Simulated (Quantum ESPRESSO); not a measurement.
# BaSn₅ seen along its three axes

BaSn₅ (space group P6/mmm, No. 191), a = 5.458 Å and c = 7.212 Å. Cell and atoms were relaxed with PBE in Quantum ESPRESSO.

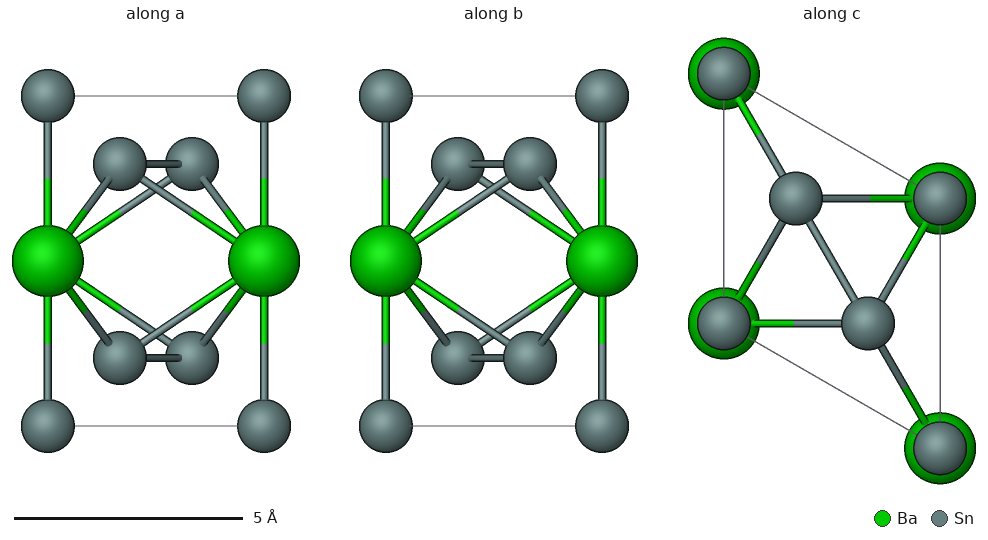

Down c the outline of the cell is a rhombus with angles of 60° and 120°, 5.46 Å on a side. The other two views show the cell's height c = 7.21 Å.

Atoms that lie behind one another merge in such a view: the 16 balls drawn show at 10 places down a, 10 places down b and 6 places down c.

Run time: 5.1 min on 8 MPI ranks of Arm Neoverse V2, shared host (Quantum ESPRESSO's pw.x, cell relaxation, PBE, BaSn5, 6 atoms, k-mesh 6×6×4, cutoff 979.6 eV).

[This study's Quantum ESPRESSO runs used version 7.5.]
